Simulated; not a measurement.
# ε₂ of HfS₂: LDA, PBEsol and r²SCAN compared

HfS₂ (space group P3̄m1, No. 164), with a = 3.635 Å and c = 5.855 Å. The same cell was run with LDA, PBEsol and r²SCAN on 12 × 12 × 6 k-points with the bands interpolated in between, from independent transitions between the bands. The plot shows ε₂ for a field along the optic axis.

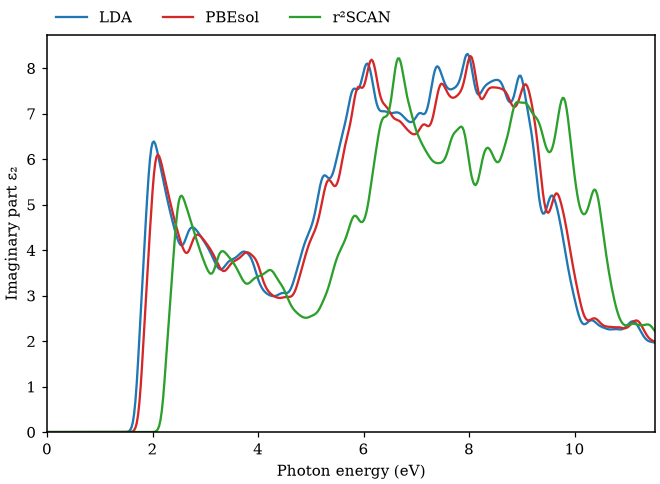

| functional | smallest vertical gap (eV) | ε∞, field along the optic axis |
| --- | --- | --- |
| LDA | 1.73 | 7.69 |
| PBEsol | 1.80 | 7.46 |
| r²SCAN | 2.23 | 6.45 |

r²SCAN opens the widest vertical gap, 2.23 eV, 0.50 eV more than LDA, and has the lowest ε∞. Excitons are missing, so measured absorption is stronger near its onset. Local fields are left out. With LDA the smallest gap of all, 0.99 eV, is indirect; the weak absorption that sets in there needs phonons and is missing here. These functionals as a rule give too small a gap, while the missing spin–orbit coupling, sizeable for Hf, as a rule widens it.

Unless a measurement is named, the values are calculated.

What the underlying runs cost (SCF, optical response and bands, HfS2, 3 atoms, k-mesh 7×7×4, dense mesh 12×12×6), all on 4 threads of Arm Neoverse V2, shared host:

| level | cutoff | wall time |
| --- | --- | --- |
| PBEsol | 420 eV | 39 s |
| LDA | 420 eV | 39 s |
| r2SCAN | 500 eV | 49 s |
